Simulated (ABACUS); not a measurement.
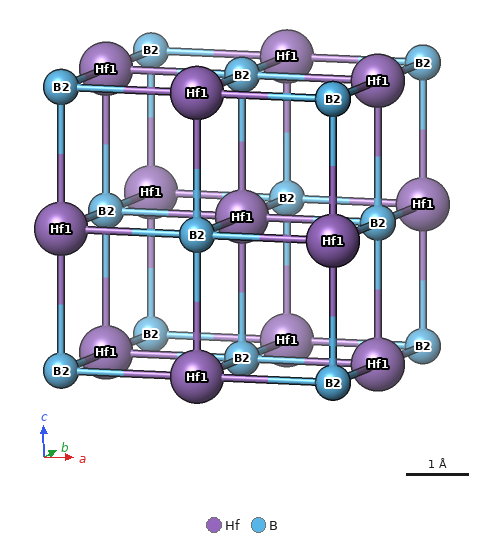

*The structure as given in the input (ball-and-stick view of the cell 4 times as large as that of the calculation, set on its symmetry axes, seen slightly off an axis; atoms are numbered from 1 in the order of the input). An atom can appear more than once, as a periodic image.*

Near neighbours in the periodic cell (some may lie outside the picture): Hf has 6 B at 2.31 Å; B has 6 Hf at 2.31 Å.

Band-structure run, with input and output: HfB (part 1 of 2)

HfB (Fm-3m, 2 atoms in the cell), computed with Kohn-Sham DFT of a periodic cell, PBE, spin-orbit coupling, PseudoDojo NC FR 0.4 PBE standard, no spin polarisation (ABACUS 3.10.1).

The structure derives from an entry of the Crystallography Open Database. It belongs to a series of runs on one base structure; here: spin_orbit = on.

### The input
```python
"""ABACUS run from a structure file: ASE reads it, the script writes STRU, KPT and INPUT."""
import re
import subprocess
from ase.io import read
from ase.units import Bohr

atoms = read("HfB.cif")
atoms = atoms[(-atoms.numbers).argsort(kind="stable")]  # ABACUS lists atoms element by element
pseudo = {'Hf': 'Hf.upf', 'B': 'B.upf'}
orbital = {'Hf': 'Hf_confined-atom_8au_3s2p2d1f.orb', 'B': 'B_confined-atom_7au_2s2p1d.orb'}
magmoms = None
kmesh = [6, 6, 6]
params = {
    'suffix': 'HfB',
    'calculation': 'scf',
    'basis_type': 'lcao',
    'pseudo_dir': './',
    'orbital_dir': './',
    'symmetry': 0,
    'dft_functional': 'pbe',
    'ecutwfc': 100,
    'pseudo_rcut': 7,
    'nspin': 4,
    'nbands': 36,
    'ks_solver': 'genelpa',
    'smearing_method': 'fd',
    'smearing_sigma': 0.00367493,
    'scf_thr': 1e-07,
    'scf_nmax': 100,
    'mixing_type': 'broyden',
    'mixing_beta': 0.4,
    'cal_force': 1,
    'cal_stress': 1,
    'noncolin': 0,
    'lspinorb': 1,
    'out_mul': 1,
    'out_chg': 1,
}

symbols = atoms.get_chemical_symbols()
elements = list(dict.fromkeys(symbols))
lines = ["ATOMIC_SPECIES"] + [f"{e} {atoms.get_masses()[symbols.index(e)]:.4f} {pseudo[e]}" for e in elements]
if orbital:
    lines += ["", "NUMERICAL_ORBITAL"] + [orbital[e] for e in elements]
lines += ["", "LATTICE_CONSTANT", f"{1 / Bohr:.10f}", "", "LATTICE_VECTORS"]
lines += [" ".join(f"{x:.10f}" for x in v) for v in atoms.cell]
lines += ["", "ATOMIC_POSITIONS", "Direct"]
for e in elements:
    lines += ["", e, "0.0", str(symbols.count(e))]
    for i, p in enumerate(atoms.get_scaled_positions(wrap=False)):
        if symbols[i] == e:
            mag = "" if magmoms is None else " mag " + " ".join(str(x) for x in (magmoms[i] if isinstance(magmoms[i], list) else [magmoms[i]]))
            lines.append(" ".join(f"{x:.10f}" for x in p) + " 1 1 1" + mag)
open("STRU", "w").write("\n".join(lines) + "\n")
open("KPT", "w").write("K_POINTS\n0\nGamma\n%d %d %d 0 0 0\n" % tuple(kmesh))
open("INPUT", "w").write("INPUT_PARAMETERS\n" + "".join(f"{k:<20s}{v}\n" for k, v in params.items()))

done = subprocess.run(['mpirun', '-np', '4', 'abacus'])
if done.returncode:
    raise SystemExit(done.returncode)
log = open("OUT.HfB/running_scf.log").read()
print("final energy (eV):", re.findall(r"FINAL_ETOT_IS (\S+)", log))
```

### File HfB.cif
```
data_HfB
_cell_length_a 3.26683333
_cell_length_b 3.26683333
_cell_length_c 3.26683333
_cell_angle_alpha 60.00000000
_cell_angle_beta 60.00000000
_cell_angle_gamma 60.00000000
_space_group_name_H-M_alt 'P1'
_space_group_name_Hall 'P 1'
_space_group_IT_number 1
loop_
_space_group_symop_operation_xyz
'x,y,z'
loop_
_atom_site_label
_atom_site_type_symbol
_atom_site_symmetry_multiplicity
_atom_site_Wyckoff_symbol
_atom_site_fract_x
_atom_site_fract_y
_atom_site_fract_z
_atom_site_occupancy
Hf1 Hf 1 a 0.5000000000 0.5000000000 0.5000000000 1
B1 B 1 a 0.0000000000 0.0000000000 0.0000000000 1
```

### File INPUT
```
INPUT_PARAMETERS
suffix              HfB
calculation         scf
basis_type          lcao
pseudo_dir          ./
orbital_dir         ./
symmetry            0
dft_functional      pbe
ecutwfc             100
pseudo_rcut         7
nspin               4
nbands              36
ks_solver           genelpa
smearing_method     fd
smearing_sigma      0.00367493
scf_thr             1e-07
scf_nmax            100
mixing_type         broyden
mixing_beta         0.4
cal_force           1
cal_stress          1
noncolin            0
lspinorb            1
out_mul             1
out_chg             1
```

### File STRU
```
ATOMIC_SPECIES
Hf 178.4900 Hf.upf
B 10.8100 B.upf

NUMERICAL_ORBITAL
Hf_confined-atom_8au_3s2p2d1f.orb
B_confined-atom_7au_2s2p1d.orb

LATTICE_CONSTANT
1.8897261258

LATTICE_VECTORS
3.2668333300 0.0000000000 0.0000000000
1.6334166650 2.8291606537 0.0000000000
1.6334166650 0.9430535512 2.6673582444

ATOMIC_POSITIONS
Direct

Hf
0.0
1
0.5000000000 0.5000000000 0.5000000000 1 1 1

B
0.0
1
0.0000000000 0.0000000000 0.0000000000 1 1 1
```

### File KPT
```
K_POINTS
0
Gamma
6 6 6 0 0 0
```

Run as:
```bash
OMP_NUM_THREADS=1 python run_abacus.py > log
```

### Log
```
ABACUS v3.10.1

               Atomic-orbital Based Ab-initio Computation at UStc

 ------------------------------------------------------------------------------------

 READING GENERAL INFORMATION
                           global_out_dir = OUT.HfB/
                           global_in_card = INPUT
                               pseudo_dir = ./
                              orbital_dir = ./
                                    DSIZE = 4
                                    GSIZE = 1

 READING UNITCELL INFORMATION
                                    ntype = 2
                  lattice constant (Bohr) = 1.88973
              lattice constant (Angstrom) = 1

 READING ATOM TYPE 1
                               atom label = Hf
                      L=0, number of zeta = 3
                      L=1, number of zeta = 2
                      L=2, number of zeta = 2
                      L=3, number of zeta = 1
             number of atom for this type = 1
               magnetization of element 1 = [ 0, 0, 0 ]

 READING ATOM TYPE 2
                               atom label = B
                      L=0, number of zeta = 2
                      L=1, number of zeta = 2
                      L=2, number of zeta = 1
             number of atom for this type = 1
               magnetization of element 2 = [ 0, 0, 0 ]

                        TOTAL ATOM NUMBER = 2
DIRECT COORDINATES
    atom                   x                   y                   z     mag                  vx                  vy                  vz
taud_Hf1            0.5000000000        0.5000000000        0.5000000000  0.0000        0.0000000000        0.0000000000        0.0000000000
taud_B1            0.0000000000        0.0000000000        0.0000000000  0.0000        0.0000000000        0.0000000000        0.0000000000

                          Volume (Bohr^3) = 166.365
                             Volume (A^3) = 24.6528

 Lattice vectors: (Cartesian coordinate: in unit of a_0)
             +3.26683                  +0                  +0
             +1.63342            +2.82916                  +0
             +1.63342           +0.943054            +2.66736
 Reciprocal vectors: (Cartesian coordinate: in unit of 2 pi/a_0)
            +0.306107           -0.176731           -0.124968
                   -0           +0.353462           -0.124968
                   +0                  -0           +0.374903
 The esolver type has been set to : ksdft_lcao

                PAO radial cut off (Bohr) = 7

 Read in pseudopotential file is Hf.upf
                     pseudopotential type = NC
          exchange-correlation functional = PBE
                 nonlocal core correction = 1
                        valence electrons = 12
                                     lmax = 3
                           number of zeta = 6
                     number of projectors = 14
                           L of projector = 0
                           L of projector = 0
                           L of projector = 1
                           L of projector = 1
                           L of projector = 1
                           L of projector = 1
                           L of projector = 2
                           L of projector = 2
                           L of projector = 2
                           L of projector = 2
                           L of projector = 3
                           L of projector = 3
                           L of projector = 3
                           L of projector = 3
                PAO radial cut off (Bohr) = 7

 Read in pseudopotential file is B.upf
                     pseudopotential type = NC
          exchange-correlation functional = PBE
                 nonlocal core correction = 1
                        valence electrons = 3
                                     lmax = 1
                           number of zeta = 3
                     number of projectors = 6
                           L of projector = 0
                           L of projector = 0
                           L of projector = 1
                           L of projector = 1
                           L of projector = 1
                           L of projector = 1
     initial pseudo atomic orbital number = 28

 SETUP THE ELECTRONS NUMBER
            electron number of element Hf = 12
      total electron number of element Hf = 12
             electron number of element B = 3
       total electron number of element B = 3
            AUTOSET number of electrons:  = 15
                           occupied bands = 15
                                   NLOCAL = 78
                                   NBANDS = 36
                                   NBANDS = 36
                                   NLOCAL = 78

%%%%%%%%%%%%%%%%%%%%%%%%%%%%%%%%%%%%%%%%%%%%%%%%%%%%%%%%%%%%%%%%%%%%%%%%%%%%%%%%%%%%%%%%%%%%%%%%%%%%%%%%%%
 Warning: the number of valence electrons in pseudopotential > 4 for Hf: [Xe] 4f14 5d2 6s2
 Pseudopotentials with additional electrons can yield (more) accurate outcomes, but may be less efficient.
 If you're confident that your chosen pseudopotential is appropriate, you can safely ignore this warning.
%%%%%%%%%%%%%%%%%%%%%%%%%%%%%%%%%%%%%%%%%%%%%%%%%%%%%%%%%%%%%%%%%%%%%%%%%%%%%%%%%%%%%%%%%%%%%%%%%%%%%%%%%%

 SETUP THE PLANE WAVE BASIS
 energy cutoff for charge/potential (unit:Ry) = 400
            fft grid for charge/potential = [ 40, 40, 40 ]
                        fft grid division = [ 5, 5, 5 ]
        big fft grid for charge/potential = [ 8, 8, 8 ]
                                     nbxx = 128
                                     nrxx = 16000

 SETUP PLANE WAVES FOR CHARGE/POTENTIAL
                    number of plane waves = 22419
                         number of sticks = 1045

 PARALLEL PW FOR CHARGE/POTENTIAL
     PROC   COLUMNS(POT)             PW
        1            262           5605
        2            261           5604
        3            261           5605
        4            261           5605
 --------------- sum -------------------
        4           1045          22419
                            number of |g| = 259
                                  max |g| = 36.1687
                                  min |g| = 0

----------- Double Check Mixing Parameters Begin ------------
mixing_type: broyden
mixing_beta: 0.4
mixing_gg0: 1
mixing_gg0_min: 0.1
mixing_beta_mag: 1.6
mixing_gg0_mag: 0
mixing_ndim: 8
----------- Double Check Mixing Parameters End ------------

 SETUP K-POINTS
                                    nspin = 4
                   Input type of k points = Monkhorst-Pack(Gamma)
                                   nkstot = 216
K-POINTS DIRECT COORDINATES
 KPOINTS    DIRECT_X    DIRECT_Y    DIRECT_Z  WEIGHT
       1  0.00000000  0.00000000  0.00000000  0.0046
       2  0.16666667  0.00000000  0.00000000  0.0046
       3  0.33333333  0.00000000  0.00000000  0.0046
       4  0.50000000  0.00000000  0.00000000  0.0046
       5  0.66666667  0.00000000  0.00000000  0.0046
       6  0.83333333  0.00000000  0.00000000  0.0046
       7  0.00000000  0.16666667  0.00000000  0.0046
       8  0.16666667  0.16666667  0.00000000  0.0046
       9  0.33333333  0.16666667  0.00000000  0.0046
      10  0.50000000  0.16666667  0.00000000  0.0046
      11  0.66666667  0.16666667  0.00000000  0.0046
      12  0.83333333  0.16666667  0.00000000  0.0046
      13  0.00000000  0.33333333  0.00000000  0.0046
      14  0.16666667  0.33333333  0.00000000  0.0046
      15  0.33333333  0.33333333  0.00000000  0.0046
      16  0.50000000  0.33333333  0.00000000  0.0046
      17  0.66666667  0.33333333  0.00000000  0.0046
      18  0.83333333  0.33333333  0.00000000  0.0046
      19  0.00000000  0.50000000  0.00000000  0.0046
      20  0.16666667  0.50000000  0.00000000  0.0046
      21  0.33333333  0.50000000  0.00000000  0.0046
      22  0.50000000  0.50000000  0.00000000  0.0046
      23  0.66666667  0.50000000  0.00000000  0.0046
      24  0.83333333  0.50000000  0.00000000  0.0046
      25  0.00000000  0.66666667  0.00000000  0.0046
      26  0.16666667  0.66666667  0.00000000  0.0046
      27  0.33333333  0.66666667  0.00000000  0.0046
      28  0.50000000  0.66666667  0.00000000  0.0046
      29  0.66666667  0.66666667  0.00000000  0.0046
      30  0.83333333  0.66666667  0.00000000  0.0046
[... 186 further k points ...]

           k-point number in this process = 216
       minimum distributed K point number = 216

[... K-POINTS CARTESIAN COORDINATES: 216 rows ...]

[... K-POINTS DIRECT COORDINATES: 216 rows ...]

 SETUP PLANE WAVES FOR WAVE FUNCTIONS
     energy cutoff for wavefunc (unit:Ry) = 100
              fft grid for wave functions = [ 40, 40, 40 ]
                    number of plane waves = 3839
                         number of sticks = 313

 PARALLEL PW FOR WAVE FUNCTIONS
     PROC   COLUMNS(POT)             PW
        1             78            959
        2             78            959
        3             79            963
        4             78            958
 --------------- sum -------------------
        4            313           3839

 SET NONLOCAL PSEUDOPOTENTIAL PROJECTORS
 SET NONLOCAL PSEUDOPOTENTIAL PROJECTORS
 max number of nonlocal projetors among all species is 14

 -------------------------------------------
 SELF-CONSISTENT
 -------------------------------------------

 SETUP SEARCHING RADIUS FOR PROGRAM TO SEARCH ADJACENT ATOMS
                  longest orb rcut (Bohr) = 8
   longest nonlocal projector rcut (Bohr) = 2.46
                     search radius (Bohr) = 20.9
              searching radius is (Bohr)) = 20.9
         searching radius unit is (Bohr)) = 1.89
                         PeriodicBoundary = 1
                        Radius(unit:lat0) = 11.1
                                   glayer = [ 6, 6, 6 ]
                             glayer_minus = [ 5, 5, 5 ]

Find the coordinate range of the input atom(unit:lat0).
                                  min_tau = [ -32.7, -18.9, -13.3 ]
                                  max_tau = [ 35.9, 20.7, 14.7 ]
                                BoxNumber = [ 11, 11, 11 ]

 SETUP EXTENDED REAL SPACE GRID FOR GRID INTEGRATION
                          real space grid = [ 40, 40, 40 ]
                 big cell numbers in grid = [ 8, 8, 8 ]
             meshcell numbers in big cell = [ 5, 5, 5 ]
                        extended fft grid = [ 13, 13, 13 ]
                dimension of extened grid = [ 35, 35, 35 ]
                            UnitCellTotal = 125
              Atom number in sub-FFT-grid = 2
    Local orbitals number in sub-FFT-grid = 78
                                ParaV.nnr = 146896
                                 init_chg = atomic

 LCAO ALGORITHM --------------- ION=   1  ELEC=   1--------------------------------
total magnetism (Bohr mag/cell)	1.5598e-15	1.22553e-15	1.03036e-15
       absolute magnetism (Bohr mag/cell) = 7.43743e-15

 Density error is 0.108560180084
----------------------------------------------------------
     Energy           Rydberg                 eV
----------------------------------------------------------
 E_KohnSham     -118.8726906914      -1617.3459299946
 E_Harris       -120.4442518889      -1638.7281170360
 E_Fermi        1.0614190551         14.4413471152
----------------------------------------------------------

 LCAO ALGORITHM --------------- ION=   1  ELEC=   2--------------------------------
total magnetism (Bohr mag/cell)	4.29334e-15	4.62144e-16	4.07842e-16
       absolute magnetism (Bohr mag/cell) = 8.82625e-15

 Density error is 0.0282482599992
----------------------------------------------------------
     Energy           Rydberg                 eV
----------------------------------------------------------
 E_KohnSham     -118.8960531056      -1617.6637919470
 E_Harris       -119.2423656197      -1622.3756154273
 E_Fermi        1.0748334526         14.6238593567
----------------------------------------------------------

 LCAO ALGORITHM --------------- ION=   1  ELEC=   3--------------------------------
total magnetism (Bohr mag/cell)	2.70585e-15	-3.55408e-15	-1.27025e-14
       absolute magnetism (Bohr mag/cell) = 1.59401e-14

 Density error is 0.0121285437879
----------------------------------------------------------
     Energy           Rydberg                 eV
----------------------------------------------------------
 E_KohnSham     -118.8973838665      -1617.6818978772
 E_Harris       -118.9562721459      -1618.4831140224
 E_Fermi        1.0789058413         14.6792670472
----------------------------------------------------------

 LCAO ALGORITHM --------------- ION=   1  ELEC=   4--------------------------------
total magnetism (Bohr mag/cell)	3.23704e-15	5.9714e-16	1.83346e-14
       absolute magnetism (Bohr mag/cell) = 2.04369e-14

 Density error is 0.000936899205081
----------------------------------------------------------
     Energy           Rydberg                 eV
----------------------------------------------------------
 E_KohnSham     -118.8974052928      -1617.6821893975
 E_Harris       -118.8780943434      -1617.4194504516
 E_Fermi        1.0783274249         14.6713972878
----------------------------------------------------------

 LCAO ALGORITHM --------------- ION=   1  ELEC=   5--------------------------------
total magnetism (Bohr mag/cell)	9.61749e-16	-1.29251e-15	-6.36046e-15
       absolute magnetism (Bohr mag/cell) = 9.50118e-15

 Density error is 0.000347036016282
```
